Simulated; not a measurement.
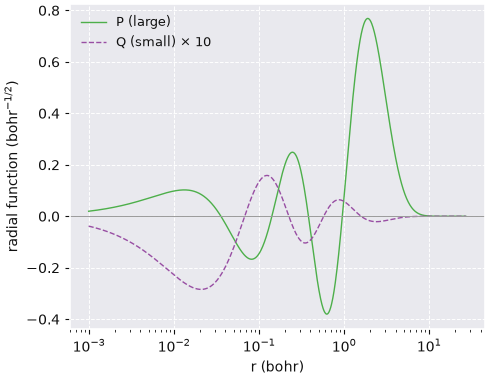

System: the neutral antimony atom, configuration [Kr] 4d10 5s2 5p3 (5p1/2: 2, 5p3/2: 1). Computed with the in-house radial solver: Dirac Kohn-Sham, LDA (Slater exchange, Perdew-Wang correlation), spin-unpolarised, spherical densities, point nucleus.

The plot shows the large and small radial components of the 5s1/2 spinor.

> Read the plot.

The spinor has κ = −1: the large component has l = 0 and 4 radial nodes (r = 0.0355, 0.141, 0.379 and 0.948 bohr), the small one has l = 1. The small component carries 0.0087 % of the norm; ⟨r⟩ = 2.22 bohr and the eigenvalue is −12.9 eV.

Time and hardware: the run behind this took 0.19 s of wall time on one thread (processor not recorded).
